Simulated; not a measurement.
# WS2: random displacements

This session takes WS2 and sets out to compute energies and forces of randomly disturbed cells.

Computed with an electronic-structure code (DFT PBEsol, scalar-relativistic, plane waves, PAW, unless a step's input says otherwise).

2 further runs of the same task are left out: 1 that didn't finish, 1 set aside as unsound or not needed.

### Step 1. Starting point

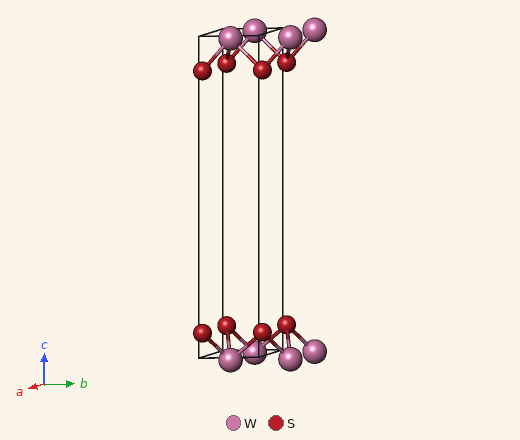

Start, viewed slightly off an axis; tungsten pink, sulfur red. 2×2×1 cells are drawn. Atoms on the faces are drawn again on the opposite ones.

Coordinates:

```cif
data_structure
_symmetry_space_group_name_H-M 'P 1'
_symmetry_Int_Tables_number 1
_cell_length_a 3.1458
_cell_length_b 3.1458
_cell_length_c 16.9534
_cell_angle_alpha 90.000
_cell_angle_beta 90.000
_cell_angle_gamma 120.000
_cell_volume 145.29
loop_
_atom_site_label
_atom_site_type_symbol
_atom_site_fract_x
_atom_site_fract_y
_atom_site_fract_z
_atom_site_occupancy
W1 W 0.33333 0.66667 0.00000 1
S1 S 0.66667 0.33333 0.90758 1
S2 S 0.66667 0.33333 0.09242 1
```

It goes back to an entry of the Materials Project, which need not be the stable form.

It is the result of an earlier relaxation at this level (volume 48.43 Å³/atom; gap on the mesh: 1.94 eV).

### Step 2. Next: random displacements

All atoms are moved at random with no net shift, in some cells together with a random strain.

### Step 3. At rms move = 0.059 Å

Contents of input.yaml:

```yaml
crystal:
  lattice:
    - [3.1457762248, 0.0, 0.0]
    - [-1.5728881124, 2.7243221253, 0.0]
    - [0.0, 0.0, 16.9534210846]
  atoms:
    - { symbol: W, position: [0.3350032307, 0.6814072064, 0.0030866657] }
    - { symbol: S, position: [0.6782838066, 0.3314673989, 0.9045743392] }
    - { symbol: S, position: [0.6533796294, 0.3204587281, 0.0923389951] }
basis:
  ecutwfc: 420
kpoints:
  mp_grid: { grid: [12, 12, 2] }
hamiltonian:
  xc: pbesol
scf:
  occupations: { method: gaussian, width: 0.05 }
output:
  forces: true
  stress: true
  eigenvalues: true
  write_density: true
  write_potential: true
  elf: true
  volumetric_format: npy
```

Command:

```bash
$ dft run input.yaml --threads 2 --pin off --max-ram 5120MiB --backend cpu --events-out ev --progress --plain --runs-dir out
```

Standard output, cut to the lines that bear on the results:

```text
Warning: RAYON_NUM_THREADS=2 ignored (pool sized by the plan → 2); use --threads N
[...]
Pseudopotentials: kind: paw
Pseudopotential: W, paw, valence charge 14, recommended cutoff 420 eV (normal), W.paw
Pseudopotential: S, paw, valence charge 6, recommended cutoff 420 eV (normal), S.paw
Functional definition: PBEsol
[...]
Crystal: 3 atoms, lattice volume = 145.293 Å³
Basis set: ecut = 420 eV, 2841 PW (Γ), exchange–correlation on 48×48×240 points (8 copies of the dense FFT grid, shifted against one another)
Bands: 17, of which v1, the nominal top of the filled ones, is band 13 counted from 1 (12 counted from 0)
Symmetry: 1 space group operations
Space group: P1 (ITA 1), of the structure as read, at distance tolerance 5.3e-5 Å
k-points: 148 of 288 (time reversal used)
[...]
SCF iter   1: F=—  HF=-12028.896556 eV  |F-HF|=—  |Δ(HF+E_count)|=         —  Δρ=5.62e-3  dr2=1.12e-1  ethr=1.77e-3  ⟨swp⟩=9.2  Hψ=18248  notcnv=0
[...]
SCF iter   8: F=-12028.887198 eV  HF=-12028.887198 eV  |F-HF|=2.94e-8  |Δ(HF+E_count)|=   1.13e-7  Δρ=6.54e-6  dr2=8.62e-8  ethr=3.85e-10  ⟨swp⟩=12.3  Hψ=25398  notcnv=0
[...]
WARN: The output density's exchange-correlation potential varies sharply where the density is thin. Do not read a vacuum level from v_tot or v_xc, or from such a field of the output density. On a cell that repeats whose density bears no net charge and no dipole along the vacuum's axis use [...]
SCF converged after 8 iterations
Free energy (F): -12028.887198 eV
[...]
E sigma→0 (E₀):  -12028.887198 eV
Fermi energy:    1.291517 eV
[...]
--- Forces (eV/Å), atoms counted from 1 ---
  atom   1  W      0.46188054    -1.33566182    -2.50696464
  atom   2  S     -0.46060070     0.37916842     1.56033984
  atom   3  S     -0.00128654     0.95650114     0.94667486
[...]
--- Stress (GPa, compression-positive) ---
       -0.787797       0.077252       0.846133
        0.077252       0.225170       0.897677
        0.846133       0.897677      -1.294108
  P = ⅓ Tr σ = -0.6189 GPa (-6.189 kbar)
--- Band table (eV; the first three rows and the last of 148) ---
  k-point 0: bands = ["-73.4662", "-37.7772", "-37.5790", "-37.5624", "-14.4158", "-12.7867", "-6.0589", "-2.4777", "-2.3878", "-1.8944", "-1.2376", "-0.6831", "0.2690", "2.9187", "3.2076", "3.7001", "3.8836"]
[...]
```

It took 25 s on 2 threads of Arm Neoverse V1, shared host; peak memory 0.6 GiB.

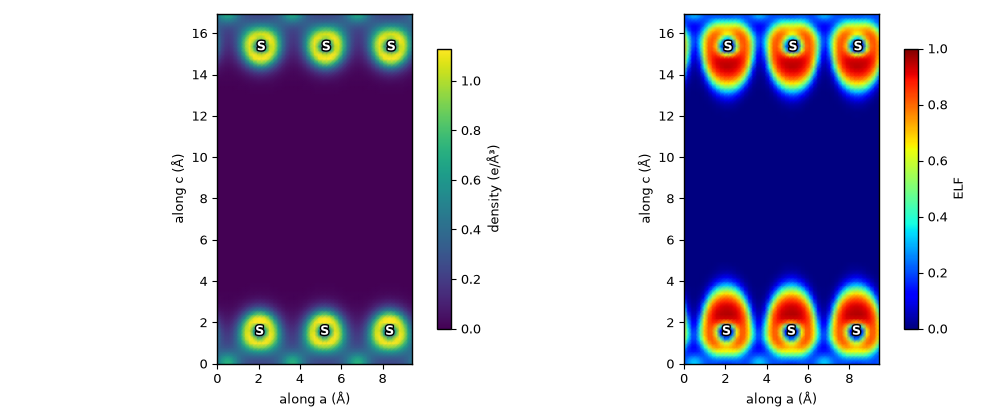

Density (left) and ELF (right) in a lattice plane of the grid's cell (edges 3.15 and 16.95 Å, at 0.320 of the third edge), which holds S. Only atoms in the plane are labelled. Both are smooth fields of the valence electrons: close to the nuclei they are not physical.

The highest ELF values outside the cores: 0.95 beside S, off the lines to its neighbours, 0.8 Å from S; 0.87 on the S–W line, 0.8 Å from S; 0.86 in the shell around S, 0.8 Å from S.

### Step 4. Changed: mp_grid.grid [8, 8, 1], hubbard.sites [{species: W, l: d, u_eff: 5.0}], hubbard.double_counting fll

input.yaml: that of step 3 with these lines changed.

```diff
@@ -12,5 +12,6 @@
 kpoints:
-  mp_grid: { grid: [12, 12, 2] }
+  mp_grid: { grid: [8, 8, 1] }
 hamiltonian:
   xc: pbesol
+  hubbard: { sites: [{ species: W, l: d, u_eff: 5.0 }], double_counting: fll }
 scf:
@@ -19,7 +20,3 @@
   forces: true
+  eigenvalues: true
   stress: true
-  eigenvalues: true
-  write_density: true
-  write_potential: true
-  elf: true
-  volumetric_format: npy
```

Command:

```bash
$ dft run input.yaml --threads 2 --pin off --max-ram 5120MiB --backend cpu --events-out ev --progress --plain --runs-dir out
```

Standard output:

```text
Warning: RAYON_NUM_THREADS=2 ignored (pool sized by the plan → 2); use --threads N
W: projections on atomic orbitals take those of the free atom [Kr 4d10 4f14] 5s2 5p6 5d4 6s2, of charge +0.00 (hamiltonian.pseudopotentials.projection_atoms); the dataset's partial waves leave at most 6.5e-5 of an orbital's norm unspanned inside its sphere
S: projections on atomic orbitals take those of the free atom [Ne] 3s2 3p4, of charge +0.00 (hamiltonian.pseudopotentials.projection_atoms); the dataset's partial waves leave at most 1.6e-7 of an orbital's norm unspanned inside its sphere
Engine: dft, aarch64-unknown-linux-gnu
[... 4 set-up lines as earlier in the session ...]
  exchange = pbesol_x
  correlation = pbesol_c
Crystal: 3 atoms, lattice volume = 145.293 Å³
Basis set: ecut = 420 eV, 2841 PW (Γ), exchange–correlation on 48×48×240 points (8 copies of the dense FFT grid, shifted against one another)
Bands: 17, of which v1, the nominal top of the filled ones, is band 13 counted from 1 (12 counted from 0)
[... 2 set-up lines as earlier in the session ...]
k-points: 34 of 64 (time reversal used)
Non-local potential: W, projectors of the file, l = 0: 3, l = 1: 2, l = 2: 2, l = 3: 1
Non-local potential: S, projectors of the file, l = 0: 2, l = 1: 2, l = 2: 2
PAW form: soft (Blöchl's): semilocal exchange-correlation on the pseudo side does not see the compensation charge
PAW frozen core: W, regenerated for the run's functional, and the local potential with it (the file was generated under x = pbe(κ = 0.804, μ = 0.2195149727645171), c = pbe(β = 0.06672455060314922))
PAW frozen core: S, regenerated for the run's functional, and the local potential with it (the file was generated under x = pbe(κ = 0.804, μ = 0.2195149727645171), c = pbe(β = 0.06672455060314922))
PAW one-centre angular grid: W, 590 points (default); XC on 64 Gauss nodes
PAW one-centre angular grid: S, 110 points (default); XC on 64 Gauss nodes
Initial density: superposition of atomic densities (neutral atoms: chi_scale 0, normalization atom)
Initial wavefunctions: pseudopotential atomic-orbital guess
Functional: x = pbesol(κ = 0.804, μ = 0.12345679012345678), c = pbesol(β = 0.046)
SCF iter   1: F=—  HF=-12022.955957 eV  |F-HF|=—  |Δ(HF+E_count)|=         —  Δρ=3.14e-2  dr2=1.63e0  ethr=3.10e-3  ⟨swp⟩=9.8  Hψ=4314  notcnv=0
preconditioner: auto → none  [insulator: Δε(μ)=1.898 eV  Ē_g=9.186 eV  σ=0.050 eV  W_gap=1.00  n_scr=10 (ndim 8)  ℏωp=13.1 eV  f_vac=0.596  D(μ)=0.00/eV (n_scr^D=0)  ε∞_Penn≈3.0]
SCF iter   2: F=—  HF=-12022.745969 eV  |F-HF|=—  |Δ(HF+E_count)|=   2.10e-1  Δρ=1.82e-2  dr2=1.06e0  ethr=3.10e-3  ⟨swp⟩=3.4  Hψ=1685  notcnv=0
SCF iter   3: F=—  HF=-12022.775816 eV  |F-HF|=—  |Δ(HF+E_count)|=   2.98e-2  Δρ=1.32e-2  dr2=8.23e-1  ethr=3.10e-3  ⟨swp⟩=3.4  Hψ=1242  notcnv=0
SCF iter   4: F=—  HF=-12022.678909 eV  |F-HF|=—  |Δ(HF+E_count)|=   9.69e-2  Δρ=4.89e-3  dr2=7.87e-2  ethr=3.10e-3  ⟨swp⟩=2.0  Hψ=947  notcnv=0
SCF iter   5: F=—  HF=-12022.727622 eV  |F-HF|=—  |Δ(HF+E_count)|=   4.87e-2  Δρ=5.33e-3  dr2=3.66e-1  ethr=3.03e-4  ⟨swp⟩=4.2  Hψ=1312  notcnv=0
SCF iter   6: F=—  HF=-12022.695626 eV  |F-HF|=—  |Δ(HF+E_count)|=   3.20e-2  Δρ=2.12e-3  dr2=5.60e-2  ethr=3.03e-4  ⟨swp⟩=2.7  Hψ=927  notcnv=0
SCF iter   7: F=—  HF=-12022.691079 eV  |F-HF|=—  |Δ(HF+E_count)|=   4.55e-3  Δρ=4.51e-4  dr2=1.59e-3  ethr=2.15e-4  ⟨swp⟩=2.2  Hψ=855  notcnv=0
SCF iter   8: F=—  HF=-12022.691265 eV  |F-HF|=—  |Δ(HF+E_count)|=   1.85e-4  Δρ=1.89e-4  dr2=1.42e-4  ethr=6.10e-6  ⟨swp⟩=2.3  Hψ=901  notcnv=0
SCF iter   9: F=—  HF=-12022.691259 eV  |F-HF|=—  |Δ(HF+E_count)|=   6.26e-6  Δρ=7.32e-5  dr2=2.01e-5  ethr=5.47e-7  ⟨swp⟩=2.5  Hψ=1005  notcnv=0
SCF iter  10: F=—  HF=-12022.691196 eV  |F-HF|=—  |Δ(HF+E_count)|=   6.24e-5  Δρ=2.53e-5  dr2=3.38e-6  ethr=7.73e-8  ⟨swp⟩=2.1  Hψ=857  notcnv=0
SCF iter  11: F=—  HF=-12022.691196 eV  |F-HF|=—  |Δ(HF+E_count)|=   2.27e-7  Δρ=1.07e-5  dr2=2.18e-7  ethr=1.30e-8  ⟨swp⟩=2.1  Hψ=909  notcnv=0
SCF iter  12: F=—  HF=-12022.691196 eV  |F-HF|=—  |Δ(HF+E_count)|=   8.60e-8  Δρ=1.11e-5  dr2=5.48e-7  ethr=3.85e-10  ⟨swp⟩=8.9  Hψ=3449  notcnv=0
SCF iter  13: F=-12022.691196 eV  HF=-12022.691196 eV  |F-HF|=8.65e-8  |Δ(HF+E_count)|=   5.10e-8  Δρ=3.18e-6  dr2=9.35e-8  ethr=3.85e-10  ⟨swp⟩=4.4  Hψ=2677  notcnv=0
SCF 1 converged in 13 iterations: F = -12022.691196 eV  dr2 = 9.35e-8
SCF converged after 13 iterations
Free energy (F): -12022.691196 eV
Harris-Foulkes:  -12022.691196 eV  (|F-HF|=8.65e-8)
Internal energy: -12022.691196 eV  (E = F + TS)
E sigma→0 (E₀):  -12022.691196 eV
Fermi energy:    1.200172 eV
--- Per-component energies (eV) ---
  E_band       = -463.592462
  E_kinetic    = 665.873509
  E_local      = -12554.274347  (includes V_loc(G=0)·N_el)
  E_nonlocal   = 60.320793
  E_hartree    = 5958.081310
  E_xc         = -458.208748
  E_vxc        = -414.300293  (∫ρ·V_xc dr)
  E_hubbard    = 6.171850  (on-site DFT+U / exact-exchange correction)
  E_vhub       = -0.033850  (the Hubbard potential's part of the band-sum identity)
  E_paw        = -9604.455182  (= ΣΔE_a)
  E_vpaw       = -137.332975  (= ΣTr[D̂ρ^β])
  E_aug_tail   = -0.000061  (compensation charges beyond the density's cutoff)
  E_ewald      = 3903.453989
  E_core_change = 0.345691  (= ΣΔE_core)
  E_smearing   = -0.000000  (= −TS)
  E_closure    = -0.000000  (closes the sum)
  Σ components = -12022.691196   (vs F -12022.691196, Δ=0.00e0)
--- Forces (eV/Å), atoms counted from 1 ---
  atom   1  W      0.44027682    -1.26770865    -2.53065068
  atom   2  S     -0.44320008     0.35387589     1.55755968
  atom   3  S      0.00293113     0.91379635     0.97311367
  max |Σ_I F_I| component: 3.64e-5 eV/Å
--- Stress (GPa, compression-positive) ---
       -0.530022       0.062985       0.821123
        0.062985       0.366881       0.873006
        0.821123       0.873006      -1.245018
  P = ⅓ Tr σ = -0.4694 GPa (-4.694 kbar)
--- Band table (eV; the first three rows and the last of 34) ---
  k-point 0: bands = ["-73.5330", "-37.8174", "-37.6458", "-37.6425", "-14.4219", "-12.7798", "-6.2102", "-2.5155", "-2.4850", "-1.8951", "-1.1234", "-0.5260", "0.0221", "3.0309", "3.2051", "3.7146", "3.9404"]
  k-point 1: bands = ["-73.5297", "-37.8071", "-37.7001", "-37.6587", "-14.1538", "-12.6694", "-5.8763", "-3.1934", "-2.4222", "-2.2336", "-1.0853", "-0.8968", "-0.1329", "2.6375", "3.2100", "3.6997", "3.8722"]
  k-point 2: bands = ["-73.5222", "-37.8371", "-37.7809", "-37.6902", "-13.4446", "-12.3833", "-5.2306", "-4.1988", "-3.4092", "-2.0569", "-1.3897", "-1.2672", "-0.8204", "2.4100", "2.9737", "3.9493", "4.6333"]
  k-point 33: bands = ["-73.5121", "-38.0185", "-37.7482", "-37.7311", "-12.3007", "-11.7286", "-6.1528", "-4.8550", "-4.2070", "-2.9407", "-1.6782", "-0.7926", "-0.4885", "3.2692", "3.4915", "4.2822", "5.3217"]
Occupation matrices written to <dir>
```

Run time: 7.1 s. Hardware: 2 threads of Arm Neoverse V1, shared host; peak memory 0.41 GiB.

```csv
run,ending,energy change,pressure (GPa),gap (eV),force (eV/Å),cycles,time
step 3,converged,0,-0.6,1.79,2.88,8,25 s
variant,converged,+2.07 eV/atom (U changed: no physical gain or loss),-0.5,2.15,2.86,13,7.1 s
```

Changing the k-point mesh and Hubbard U moves the energy by +2.07 eV/atom, and the gap on the mesh goes from 1.79 to 2.15 eV. The U term adds an energy of its own, so the shift says nothing about which run is better. A gap read on a mesh depends on which points the mesh holds, and a coarse mesh shifts the density too.

### Step 5. At rms move = 0.086 Å

Contents of input.yaml:

```yaml
crystal:
  lattice:
    - [2.9858589929, 0.0690330823, -0.0187255421]
    - [-1.4331450935, 2.6175560746, 0.0014894196]
    - [-0.100916905, -0.0489957636, 16.8052455734]
  atoms:
    - { symbol: W, position: [0.3290357474, 0.6372658197, 0.0002351819] }
    - { symbol: S, position: [0.6504710788, 0.3514298556, 0.9052334567] }
    - { symbol: S, position: [0.6871598404, 0.344637658, 0.0945313613] }
basis:
  ecutwfc: 420
kpoints:
  mp_grid: { grid: [12, 12, 2] }
hamiltonian:
  xc: pbesol
scf:
  occupations: { method: gaussian, width: 0.05 }
output:
  forces: true
  stress: true
  eigenvalues: true
```

Command:

```bash
$ dft run input.yaml --threads 2 --pin off --max-ram 5120MiB --backend cpu --events-out ev --progress --plain --runs-dir out
```

Standard output, cut to the lines that bear on the results:

```text
Warning: RAYON_NUM_THREADS=2 ignored (pool sized by the plan → 2); use --threads N
[...]
[... 4 set-up lines as earlier in the session ...]
[...]
Crystal: 3 atoms, lattice volume = 133.001 Å³
Basis set: ecut = 420 eV, 2547 PW (Γ), exchange–correlation on 40×40×240 points (8 copies of the dense FFT grid, shifted against one another)
Bands: 17, of which v1, the nominal top of the filled ones, is band 13 counted from 1 (12 counted from 0)
[... 1 set-up line as earlier in the session ...]
Space group: P1 (ITA 1), of the structure as read, at distance tolerance 5.1e-5 Å
k-points: 148 of 288 (time reversal used)
[...]
SCF iter   1: F=—  HF=-12028.568953 eV  |F-HF|=—  |Δ(HF+E_count)|=         —  Δρ=6.18e-3  dr2=1.18e-1  ethr=1.77e-3  ⟨swp⟩=10.0  Hψ=19733  notcnv=0
[...]
SCF iter   8: F=-12028.556125 eV  HF=-12028.556125 eV  |F-HF|=2.85e-8  |Δ(HF+E_count)|=   9.57e-7  Δρ=9.24e-6  dr2=7.70e-8  ethr=3.85e-10  ⟨swp⟩=6.8  Hψ=16859  notcnv=0
[...]
SCF converged after 8 iterations
Free energy (F): -12028.556125 eV
[...]
E sigma→0 (E₀):  -12028.556125 eV
Fermi energy:    1.921960 eV
[...]
--- Forces (eV/Å), atoms counted from 1 ---
  atom   1  W     -1.75455905     3.01831522     0.14052903
  atom   2  S      1.43471417    -1.69304636    -0.98688341
  atom   3  S      0.31985022    -1.32528960     0.84629791
[...]
--- Stress (GPa, compression-positive) ---
        9.015577      -2.916949      -2.196304
       -2.916949       3.828628       0.733447
       -2.196304       0.733447       3.525047
  P = ⅓ Tr σ = 5.4564 GPa (54.564 kbar)
--- Band table (eV; the first three rows and the last of 148) ---
  k-point 0: bands = ["-72.6286", "-37.0993", "-36.7288", "-36.6682", "-14.3696", "-12.6304", "-5.9784", "-2.1751", "-1.7144", "-1.1419", "-0.7098", "0.3279", "0.4238", "3.3842", "4.2627", "4.5260", "5.1814"]
[...]
```

Wall time 21 s (2 threads of Arm Neoverse V1, shared host); peak memory 0.54 GiB.

### Step 6. At rms move = 0.140 Å

Contents of input.yaml:

```yaml
crystal:
  lattice:
    - [3.1920855517, 0.0553846137, -0.0375578797]
    - [-1.5480782934, 2.7034550958, 0.029755906]
    - [-0.2024093593, 0.068309517, 17.7455510836]
  atoms:
    - { symbol: W, position: [0.3309897582, 0.6330657609, -0.0045290988] }
    - { symbol: S, position: [0.6278197187, 0.307904296, 0.9087164587] }
    - { symbol: S, position: [0.7078571897, 0.3923632765, 0.0958126401] }
basis:
  ecutwfc: 420
kpoints:
  mp_grid: { grid: [12, 12, 2] }
hamiltonian:
  xc: pbesol
scf:
  occupations: { method: gaussian, width: 0.05 }
output:
  forces: true
  stress: true
  eigenvalues: true
```

Command:

```bash
$ dft run input.yaml --threads 2 --pin off --max-ram 5120MiB --backend cpu --events-out ev --progress --plain --runs-dir out
```

Standard output, cut to the lines that bear on the results:

```text
Warning: RAYON_NUM_THREADS=2 ignored (pool sized by the plan → 2); use --threads N
[...]
[... 4 set-up lines as earlier in the session ...]
[...]
Crystal: 3 atoms, lattice volume = 154.636 Å³
Basis set: ecut = 420 eV, 3033 PW (Γ), exchange–correlation on 48×48×240 points (8 copies of the dense FFT grid, shifted against one another)
Bands: 17, of which v1, the nominal top of the filled ones, is band 13 counted from 1 (12 counted from 0)
[... 1 set-up line as earlier in the session ...]
Space group: P1 (ITA 1), of the structure as read, at distance tolerance 5.4e-5 Å
k-points: 148 of 288 (time reversal used)
[...]
SCF iter   1: F=—  HF=-12028.381910 eV  |F-HF|=—  |Δ(HF+E_count)|=         —  Δρ=4.97e-3  dr2=8.24e-2  ethr=1.77e-3  ⟨swp⟩=9.1  Hψ=17762  notcnv=0
[...]
SCF iter   9: F=-12028.377041 eV  HF=-12028.377041 eV  |F-HF|=6.18e-9  |Δ(HF+E_count)|=   2.35e-8  Δρ=1.98e-6  dr2=3.97e-9  ethr=3.85e-10  ⟨swp⟩=7.2  Hψ=12980  notcnv=0
[...]
SCF converged after 9 iterations
Free energy (F): -12028.377041 eV
[...]
E sigma→0 (E₀):  -12028.377041 eV
Fermi energy:    0.810497 eV
[...]
--- Forces (eV/Å), atoms counted from 1 ---
  atom   1  W     -1.35681489     1.65721328     2.82362491
  atom   2  S      1.04388725    -0.27271184    -0.18336282
  atom   3  S      0.31293024    -1.38450203    -2.64027790
[...]
--- Stress (GPa, compression-positive) ---
       -2.394038      -1.655127      -1.066243
       -1.655127      -1.685659      -2.106475
       -1.066243      -2.106475      -4.574139
  P = ⅓ Tr σ = -2.8846 GPa (-28.846 kbar)
--- Band table (eV; the first three rows and the last of 148) ---
  k-point 0: bands = ["-73.9138", "-38.1965", "-38.0176", "-37.9570", "-14.4449", "-13.0222", "-6.1990", "-2.8633", "-2.3873", "-2.3222", "-1.3552", "-0.4665", "-0.0903", "1.8903", "2.5430", "3.1719", "3.8062"]
[...]
```

It took 18 s on 2 threads of Arm Neoverse V1, shared host; peak memory 0.6 GiB.

### Step 7. rms move = 0.188 Å

Contents of input.yaml:

```yaml
crystal:
  lattice:
    - [3.1457762248, 0.0, 0.0]
    - [-1.5728881124, 2.7243221253, 0.0]
    - [0.0, 0.0, 16.9534210846]
  atoms:
    - { symbol: W, position: [0.3564836062, 0.7038346126, -0.0061066041] }
    - { symbol: S, position: [0.6221822478, 0.2450510806, 0.9087800737] }
    - { symbol: S, position: [0.6880008126, 0.3844476402, 0.0973265304] }
basis:
  ecutwfc: 420
kpoints:
  mp_grid: { grid: [12, 12, 2] }
hamiltonian:
  xc: pbesol
scf:
  occupations: { method: gaussian, width: 0.05 }
output:
  forces: true
  stress: true
  eigenvalues: true
```

Command:

```bash
$ dft run input.yaml --threads 2 --pin off --max-ram 5120MiB --backend cpu --events-out ev --progress --plain --runs-dir out
```

Standard output, cut to the lines that bear on the results:

```text
[...]
SCF converged after 9 iterations
Free energy (F): -12027.691853 eV
[...]
E sigma→0 (E₀):  -12027.691853 eV
Fermi energy:    1.284001 eV
[...]
--- Forces (eV/Å), atoms counted from 1 ---
  atom   1  W     -0.35244453    -5.72764387     7.14443849
  atom   2  S      0.12294999     6.01301625    -4.73001102
  atom   3  S      0.22949492    -0.28536876    -2.41442543
[...]
--- Stress (GPa, compression-positive) ---
       -1.355575      -0.162101       0.248132
       -0.162101       4.632987     -10.119642
        0.248133     -10.119642       2.857603
  P = ⅓ Tr σ = 2.0450 GPa (20.450 kbar)
--- Band table (eV; the first three rows and the last of 148) ---
  k-point 0: bands = ["-73.4280", "-37.8495", "-37.6005", "-37.5073", "-14.4473", "-12.7309", "-6.1044", "-2.9825", "-2.7336", "-2.0881", "-1.0875", "-0.1682", "0.6181", "2.4432", "2.7012", "3.8729", "3.9491"]
[...]
```

It took 17 s on 2 threads of Arm Neoverse V1, shared host; peak memory 0.58 GiB.

[end of part 1 of 2]
